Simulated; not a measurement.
**AlSiH (triplet): B3LYP, r2SCANh, wB97M-V over a scan of the scale of all distances, 6-31G**

How well do these functionals follow the top wave-function level for AlSiH (triplet) over a scan of the scale of all distances?

Computed with an electronic-structure code, Gaussian basis. Level: 6-31G, all electrons in the functionals.

To be run: B3LYP, r2SCANh, wB97M-V, at 0.870; 1.000; 1.140; 1.307; 1.495; 1.778; 2.019; 2.433.

9 further runs of the same task are left out: 2 for a mislabelled method, 5 that didn't finish, 2 set aside as unsound or not needed.

### Step 1. What is computed

The geometry derives from a PBE0/def2-TZVP stationary point (not a proven minimum). All distances are scaled together.

3 atoms, charge 0, spin multiplicity 3.

Atoms are counted from 1 here; the program's logs count them from 0.

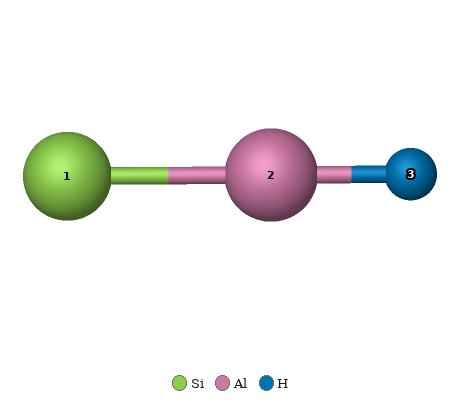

The structure; silicon green, aluminium pink, hydrogen blue; atoms are numbered from 1 in the order of the file.

No dispersion term is added; wB97M-V holds VV10 nonlocal correlation. B3LYP takes the VWN-RPA correlation.

The geometry shown and the zero of energy belong to the point 1.000. The yardstick, FCI, and other wave-function levels (R restricted, U unrestricted, valence and pair active spaces) come from earlier runs.

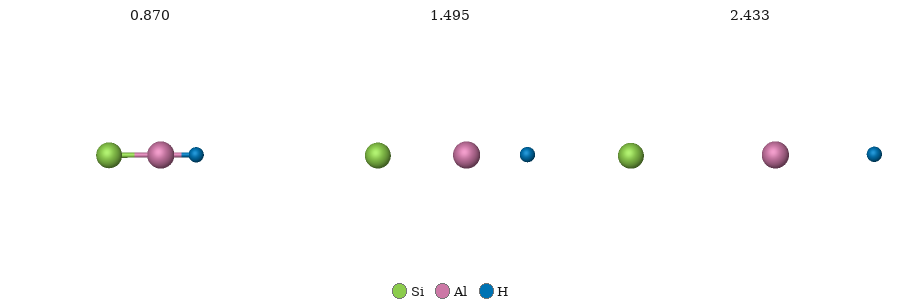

Three points of the scan; sticks are drawn by distance.

### Step 2. B3LYP, 0.870

File in.yaml:

```yaml
crystal:
  periodic: [false, false, false]
  atoms:
    - {symbol: Si, position_ang: [0.000000, 0.000000, 1.817082]}
    - {symbol: Al, position_ang: [0.000000, 0.000000, -0.213034]}
    - {symbol: H, position_ang: [0.000000, 0.000000, -1.604048]}
basis:
  gaussian: {orbitals: 6-31G}
magnetization: {spin_polarized: true, initial_magnetization: 2}
hamiltonian: {xc: {name: B3LYP}}
```

Started as:

```sh
$ dft run in.yaml --threads 1 --pin off --events-out ev --progress --plain --max-ram 2393MiB
```

The log of the run, cut to the lines that bear on the results:

```text
Functional definition: B3LYP
  name "B3LYP"
  cite "Stephens, Devlin, Chabalowski & Frisch, J. Phys. Chem. 98, 11623 (1994) doi:10.1021/j100096a001"
  cite "Becke, Phys. Rev. A 38, 3098 (1988) doi:10.1103/PhysRevA.38.3098"
  cite "Lee, Yang & Parr, Phys. Rev. B 37, 785 (1988) doi:10.1103/PhysRevB.37.785"
  cite "Vosko, Wilk & Nusair, Can. J. Phys. 58, 1200 (1980) doi:10.1139/p80-159"
[...]
310 factors; integrals over basis functions are off by at most 1.1e-4 eV
[...]
mean field -14486.10494507 eV, -532.3545376966 hartree, gradient 1.6e-5 eV, S^2 2.002632; 1 other end points of the search recorded, 0 dependent functions left out
reference -14486.10514158 eV, -532.3545449184 hartree; 15, 13 occupied and 13, 15 virtual orbitals, 310 factors
Total energy: -14486.10514158 eV, -532.3545449184 hartree
```

Wall time 1 s (1 thread of Arm Neoverse V1, shared host).

From the report: ⟨S²⟩ of the determinant 2.003 (pure triplet: 2.00).

### Step 3. B3LYP, 1.000

File in.yaml:

```yaml
crystal:
  periodic: [false, false, false]
  atoms:
    - {symbol: Si, position_ang: [0.000000, 0.000000, 2.088600]}
    - {symbol: Al, position_ang: [0.000000, 0.000000, -0.244867]}
    - {symbol: H, position_ang: [0.000000, 0.000000, -1.843733]}
basis:
  gaussian: {orbitals: 6-31G}
magnetization: {spin_polarized: true, initial_magnetization: 2}
hamiltonian: {xc: {name: B3LYP}}
```

The command is unchanged.

The log of the run, cut to the lines that bear on the results:

```text
Functional definition: B3LYP
  name "B3LYP"
  cite "Stephens, Devlin, Chabalowski & Frisch, J. Phys. Chem. 98, 11623 (1994) doi:10.1021/j100096a001"
  cite "Becke, Phys. Rev. A 38, 3098 (1988) doi:10.1103/PhysRevA.38.3098"
  cite "Lee, Yang & Parr, Phys. Rev. B 37, 785 (1988) doi:10.1103/PhysRevB.37.785"
  cite "Vosko, Wilk & Nusair, Can. J. Phys. 58, 1200 (1980) doi:10.1139/p80-159"
[...]
310 factors; integrals over basis functions are off by at most 1.4e-4 eV
[...]
mean field -14487.54573037 eV, -532.4074855800 hartree, gradient 5.8e-5 eV, S^2 2.002029; 0 other end points of the search recorded, 0 dependent functions left out
reference -14487.54593340 eV, -532.4074930412 hartree; 15, 13 occupied and 13, 15 virtual orbitals, 310 factors
Total energy: -14487.54593340 eV, -532.4074930412 hartree
```

Run time: 0.99 s. Hardware: 1 thread of Arm Neoverse V1, shared host.

From the report: ⟨S²⟩ of the determinant 2.002 (pure triplet: 2.00).

### Step 4. B3LYP, 1.140

File in.yaml:

```yaml
crystal:
  periodic: [false, false, false]
  atoms:
    - {symbol: Si, position_ang: [0.000000, 0.000000, 2.381004]}
    - {symbol: Al, position_ang: [0.000000, 0.000000, -0.279148]}
    - {symbol: H, position_ang: [0.000000, 0.000000, -2.101856]}
basis:
  gaussian: {orbitals: 6-31G}
magnetization: {spin_polarized: true, initial_magnetization: 2}
hamiltonian: {xc: {name: B3LYP}}
```

The command is unchanged.

The log of the run, cut to the lines that bear on the results:

```text
Functional definition: B3LYP
  name "B3LYP"
  cite "Stephens, Devlin, Chabalowski & Frisch, J. Phys. Chem. 98, 11623 (1994) doi:10.1021/j100096a001"
  cite "Becke, Phys. Rev. A 38, 3098 (1988) doi:10.1103/PhysRevA.38.3098"
  cite "Lee, Yang & Parr, Phys. Rev. B 37, 785 (1988) doi:10.1103/PhysRevB.37.785"
  cite "Vosko, Wilk & Nusair, Can. J. Phys. 58, 1200 (1980) doi:10.1139/p80-159"
[...]
310 factors; integrals over basis functions are off by at most 1.4e-4 eV
[...]
mean field -14487.25653309 eV, -532.3968577758 hartree, gradient 2.7e-5 eV, S^2 2.002836; 0 other end points of the search recorded, 0 dependent functions left out
reference -14487.25674318 eV, -532.3968654965 hartree; 15, 13 occupied and 13, 15 virtual orbitals, 310 factors
Total energy: -14487.25674318 eV, -532.3968654965 hartree
```

Wall time 1.1 s (1 thread of Arm Neoverse V1, shared host).

From the report: ⟨S²⟩ of the determinant 2.003 (pure triplet: 2.00).

From 1.000: +6.7 kcal/mol.

### Step 5. B3LYP, 1.307

File in.yaml:

```yaml
crystal:
  periodic: [false, false, false]
  atoms:
    - {symbol: Si, position_ang: [0.000000, 0.000000, 2.729800]}
    - {symbol: Al, position_ang: [0.000000, 0.000000, -0.320041]}
    - {symbol: H, position_ang: [0.000000, 0.000000, -2.409759]}
basis:
  gaussian: {orbitals: 6-31G}
magnetization: {spin_polarized: true, initial_magnetization: 2}
hamiltonian: {xc: {name: B3LYP}}
```

Same command.

The log of the run, cut to the lines that bear on the results:

```text
Functional definition: B3LYP
  name "B3LYP"
  cite "Stephens, Devlin, Chabalowski & Frisch, J. Phys. Chem. 98, 11623 (1994) doi:10.1021/j100096a001"
  cite "Becke, Phys. Rev. A 38, 3098 (1988) doi:10.1103/PhysRevA.38.3098"
  cite "Lee, Yang & Parr, Phys. Rev. B 37, 785 (1988) doi:10.1103/PhysRevB.37.785"
  cite "Vosko, Wilk & Nusair, Can. J. Phys. 58, 1200 (1980) doi:10.1139/p80-159"
[...]
310 factors; integrals over basis functions are off by at most 1.2e-4 eV
[...]
mean field -14486.29629573 eV, -532.3615697037 hartree, gradient 1.8e-5 eV, S^2 2.012142; 3 other end points of the search recorded, 0 dependent functions left out
reference -14486.29651573 eV, -532.3615777887 hartree; 15, 13 occupied and 13, 15 virtual orbitals, 310 factors
Total energy: -14486.29651573 eV, -532.3615777887 hartree
```

It took 1.4 s on 1 thread of Arm Neoverse V1, shared host.

From the report: ⟨S²⟩ of the determinant 2.012 (pure triplet: 2.00).

From 1.000: +28.8 kcal/mol.

### Step 6. B3LYP, 1.495

File in.yaml:

```yaml
crystal:
  periodic: [false, false, false]
  atoms:
    - {symbol: Si, position_ang: [0.000000, 0.000000, -3.122457]}
    - {symbol: Al, position_ang: [0.000000, 0.000000, 0.366076]}
    - {symbol: H, position_ang: [0.000000, 0.000000, 2.756381]}
basis:
  gaussian: {orbitals: 6-31G}
magnetization: {spin_polarized: true, initial_magnetization: 2}
hamiltonian: {xc: {name: B3LYP}}
```

Launched as before.

The log of the run, cut to the lines that bear on the results:

```text
Functional definition: B3LYP
  name "B3LYP"
  cite "Stephens, Devlin, Chabalowski & Frisch, J. Phys. Chem. 98, 11623 (1994) doi:10.1021/j100096a001"
  cite "Becke, Phys. Rev. A 38, 3098 (1988) doi:10.1103/PhysRevA.38.3098"
  cite "Lee, Yang & Parr, Phys. Rev. B 37, 785 (1988) doi:10.1103/PhysRevB.37.785"
  cite "Vosko, Wilk & Nusair, Can. J. Phys. 58, 1200 (1980) doi:10.1139/p80-159"
[...]
310 factors; integrals over basis functions are off by at most 1.4e-4 eV
[...]
mean field -14485.29170412 eV, -532.3246516430 hartree, gradient 1.5e-5 eV, S^2 2.037069; 6 other end points of the search recorded, 0 dependent functions left out
reference -14485.29193147 eV, -532.3246599981 hartree; 15, 13 occupied and 13, 15 virtual orbitals, 310 factors
Total energy: -14485.29193147 eV, -532.3246599981 hartree
```

Wall time 2.4 s (1 thread of Arm Neoverse V1, shared host).

From the report: ⟨S²⟩ of the determinant 2.037 (pure triplet: 2.00).

From 1.000: +52.0 kcal/mol.

### Step 7. B3LYP, 1.778

File in.yaml:

```yaml
crystal:
  periodic: [false, false, false]
  atoms:
    - {symbol: Si, position_ang: [0.000000, 0.000000, 3.713531]}
    - {symbol: Al, position_ang: [0.000000, 0.000000, -0.435374]}
    - {symbol: H, position_ang: [0.000000, 0.000000, -3.278157]}
basis:
  gaussian: {orbitals: 6-31G}
magnetization: {spin_polarized: true, initial_magnetization: 2}
hamiltonian: {xc: {name: B3LYP}}
```

The command is unchanged.

The log of the run, cut to the lines that bear on the results:

```text
Functional definition: B3LYP
  name "B3LYP"
  cite "Stephens, Devlin, Chabalowski & Frisch, J. Phys. Chem. 98, 11623 (1994) doi:10.1021/j100096a001"
  cite "Becke, Phys. Rev. A 38, 3098 (1988) doi:10.1103/PhysRevA.38.3098"
  cite "Lee, Yang & Parr, Phys. Rev. B 37, 785 (1988) doi:10.1103/PhysRevB.37.785"
  cite "Vosko, Wilk & Nusair, Can. J. Phys. 58, 1200 (1980) doi:10.1139/p80-159"
[...]
310 factors; integrals over basis functions are off by at most 2.3e-4 eV
[...]
mean field -14484.21440024 eV, -532.2850614558 hartree, gradient 2.9e-6 eV, S^2 2.285313; 12 other end points of the search recorded, 0 dependent functions left out
reference -14484.21463681 eV, -532.2850701493 hartree; 15, 13 occupied and 13, 15 virtual orbitals, 310 factors
Total energy: -14484.21463681 eV, -532.2850701493 hartree
```

Run time: 5.5 s. Hardware: 1 thread of Arm Neoverse V1, shared host.

From the report: ⟨S²⟩ of the determinant 2.285 (pure triplet: 2.00).

From 1.000: +76.8 kcal/mol.

### Step 8. B3LYP, 2.019

File in.yaml:

```yaml
crystal:
  periodic: [false, false, false]
  atoms:
    - {symbol: Si, position_ang: [0.000000, 0.000000, 4.216883]}
    - {symbol: Al, position_ang: [0.000000, 0.000000, -0.494386]}
    - {symbol: H, position_ang: [0.000000, 0.000000, -3.722497]}
basis:
  gaussian: {orbitals: 6-31G}
magnetization: {spin_polarized: true, initial_magnetization: 2}
hamiltonian: {xc: {name: B3LYP}}
```

Same command.

The log of the run, cut to the lines that bear on the results:

```text
Functional definition: B3LYP
  name "B3LYP"
  cite "Stephens, Devlin, Chabalowski & Frisch, J. Phys. Chem. 98, 11623 (1994) doi:10.1021/j100096a001"
  cite "Becke, Phys. Rev. A 38, 3098 (1988) doi:10.1103/PhysRevA.38.3098"
  cite "Lee, Yang & Parr, Phys. Rev. B 37, 785 (1988) doi:10.1103/PhysRevB.37.785"
  cite "Vosko, Wilk & Nusair, Can. J. Phys. 58, 1200 (1980) doi:10.1139/p80-159"
[...]
311 factors; integrals over basis functions are off by at most 1.9e-4 eV
[...]
mean field -14483.65628437 eV, -532.2645510759 hartree, gradient 2.5e-6 eV, S^2 2.540882; 29 other end points of the search recorded, 0 dependent functions left out
reference -14483.65653200 eV, -532.2645601761 hartree; 15, 13 occupied and 13, 15 virtual orbitals, 311 factors
Total energy: -14483.65653200 eV, -532.2645601761 hartree
```

Run time: 16 s. Hardware: 1 thread of Arm Neoverse V1, shared host.

From the report: ⟨S²⟩ of the determinant 2.541 (pure triplet: 2.00). The determinant is far from a pure spin state, so its energy mixes those of several spin states (harmless only where they are near-degenerate, as at dissociation).

From 1.000: +89.7 kcal/mol.

### Step 9. B3LYP, 2.433

File in.yaml:

```yaml
crystal:
  periodic: [false, false, false]
  atoms:
    - {symbol: Si, position_ang: [0.000000, 0.000000, 5.081564]}
    - {symbol: Al, position_ang: [0.000000, 0.000000, -0.595761]}
    - {symbol: H, position_ang: [0.000000, 0.000000, -4.485802]}
basis:
  gaussian: {orbitals: 6-31G}
magnetization: {spin_polarized: true, initial_magnetization: 2}
hamiltonian: {xc: {name: B3LYP}}
```

The command is unchanged.

The log of the run, cut to the lines that bear on the results:

```text
Functional definition: B3LYP
  name "B3LYP"
  cite "Stephens, Devlin, Chabalowski & Frisch, J. Phys. Chem. 98, 11623 (1994) doi:10.1021/j100096a001"
  cite "Becke, Phys. Rev. A 38, 3098 (1988) doi:10.1103/PhysRevA.38.3098"
  cite "Lee, Yang & Parr, Phys. Rev. B 37, 785 (1988) doi:10.1103/PhysRevB.37.785"
  cite "Vosko, Wilk & Nusair, Can. J. Phys. 58, 1200 (1980) doi:10.1139/p80-159"
[...]
311 factors; integrals over basis functions are off by at most 2.7e-4 eV
[...]
mean field -14483.16477711 eV, -532.2464885173 hartree, gradient 4.1e-6 eV, S^2 2.794409; 16 other end points of the search recorded, 0 dependent functions left out
reference -14483.16505199 eV, -532.2464986188 hartree; 15, 13 occupied and 13, 15 virtual orbitals, 311 factors
Total energy: -14483.16505199 eV, -532.2464986188 hartree
```

Wall time 12 s (1 thread of Arm Neoverse V1, shared host).

From the report: ⟨S²⟩ of the determinant 2.794 (pure triplet: 2.00). The determinant is far from a pure spin state, so its energy mixes those of several spin states (harmless only where they are near-degenerate, as at dissociation).

From 1.000: +101.0 kcal/mol.

### Step 10. r2SCANh, 0.870

File in.yaml:

```yaml
crystal:
  periodic: [false, false, false]
  atoms:
    - {symbol: Si, position_ang: [0.000000, 0.000000, 1.817082]}
    - {symbol: Al, position_ang: [0.000000, 0.000000, -0.213034]}
    - {symbol: H, position_ang: [0.000000, 0.000000, -1.604048]}
basis:
  gaussian: {orbitals: 6-31G}
magnetization: {spin_polarized: true, initial_magnetization: 2}
hamiltonian: {xc: {name: r2SCANh}}
```

Same command.

The log of the run, cut to the lines that bear on the results:

```text
Functional definition: r2SCANh
  name "r2SCANh"
  cite "Bursch, Neugebauer, Ehlert & Grimme, J. Chem. Phys. 156, 134105 (2022) doi:10.1063/5.0086040"
  cite "Furness, Kaplan, Ning, Perdew & Sun, J. Phys. Chem. Lett. 11, 8208 (2020) doi:10.1021/acs.jpclett.0c02405"
  cite "Furness, Kaplan, Ning, Perdew & Sun, J. Phys. Chem. Lett. 11, 9248 (2020) doi:10.1021/acs.jpclett.0c03077"
  parent r2scan
[...]
310 factors; integrals over basis functions are off by at most 1.1e-4 eV
[...]
mean field -14483.39823415 eV, -532.2550679051 hartree, gradient 3.2e-5 eV, S^2 2.009147; 4 other end points of the search recorded, 0 dependent functions left out
reference -14483.39824798 eV, -532.2550684133 hartree; 15, 13 occupied and 13, 15 virtual orbitals, 310 factors
Total energy: -14483.39824798 eV, -532.2550684133 hartree
```

Wall time 4.3 s (1 thread of Arm Neoverse V1, shared host).

From the report: ⟨S²⟩ of the determinant 2.009 (pure triplet: 2.00).

### Step 11. r2SCANh, 1.000

File in.yaml:

```yaml
crystal:
  periodic: [false, false, false]
  atoms:
    - {symbol: Si, position_ang: [0.000000, 0.000000, 2.088600]}
    - {symbol: Al, position_ang: [0.000000, 0.000000, -0.244867]}
    - {symbol: H, position_ang: [0.000000, 0.000000, -1.843733]}
basis:
  gaussian: {orbitals: 6-31G}
magnetization: {spin_polarized: true, initial_magnetization: 2}
hamiltonian: {xc: {name: r2SCANh}}
```

Same command.

The log of the run, cut to the lines that bear on the results:

```text
Functional definition: r2SCANh
  name "r2SCANh"
  cite "Bursch, Neugebauer, Ehlert & Grimme, J. Chem. Phys. 156, 134105 (2022) doi:10.1063/5.0086040"
  cite "Furness, Kaplan, Ning, Perdew & Sun, J. Phys. Chem. Lett. 11, 8208 (2020) doi:10.1021/acs.jpclett.0c02405"
  cite "Furness, Kaplan, Ning, Perdew & Sun, J. Phys. Chem. Lett. 11, 9248 (2020) doi:10.1021/acs.jpclett.0c03077"
  parent r2scan
[...]
310 factors; integrals over basis functions are off by at most 1.4e-4 eV
[...]
mean field -14484.81863955 eV, -532.3072668409 hartree, gradient 1.8e-5 eV, S^2 2.006733; 0 other end points of the search recorded, 0 dependent functions left out
reference -14484.81865320 eV, -532.3072673426 hartree; 15, 13 occupied and 13, 15 virtual orbitals, 310 factors
Total energy: -14484.81865320 eV, -532.3072673426 hartree
```

It took 2.3 s on 1 thread of Arm Neoverse V1, shared host.

From the report: ⟨S²⟩ of the determinant 2.007 (pure triplet: 2.00).

### Step 12. r2SCANh, 1.140

File in.yaml:

```yaml
crystal:
  periodic: [false, false, false]
  atoms:
    - {symbol: Si, position_ang: [0.000000, 0.000000, 2.381004]}
    - {symbol: Al, position_ang: [0.000000, 0.000000, -0.279148]}
    - {symbol: H, position_ang: [0.000000, 0.000000, -2.101856]}
basis:
  gaussian: {orbitals: 6-31G}
magnetization: {spin_polarized: true, initial_magnetization: 2}
hamiltonian: {xc: {name: r2SCANh}}
```

The command is unchanged.

The log of the run, cut to the lines that bear on the results:

```text
Functional definition: r2SCANh
  name "r2SCANh"
  cite "Bursch, Neugebauer, Ehlert & Grimme, J. Chem. Phys. 156, 134105 (2022) doi:10.1063/5.0086040"
  cite "Furness, Kaplan, Ning, Perdew & Sun, J. Phys. Chem. Lett. 11, 8208 (2020) doi:10.1021/acs.jpclett.0c02405"
  cite "Furness, Kaplan, Ning, Perdew & Sun, J. Phys. Chem. Lett. 11, 9248 (2020) doi:10.1021/acs.jpclett.0c03077"
  parent r2scan
[...]
310 factors; integrals over basis functions are off by at most 1.4e-4 eV
[...]
mean field -14484.46566697 eV, -532.2942953378 hartree, gradient 5.9e-5 eV, S^2 2.006542; 0 other end points of the search recorded, 0 dependent functions left out
reference -14484.46568054 eV, -532.2942958365 hartree; 15, 13 occupied and 13, 15 virtual orbitals, 310 factors
Total energy: -14484.46568054 eV, -532.2942958365 hartree
```

Run time: 2.4 s. Hardware: 1 thread of Arm Neoverse V1, shared host.

From the report: ⟨S²⟩ of the determinant 2.007 (pure triplet: 2.00).

From 1.000: +8.1 kcal/mol.

[end of part 1 of 3]
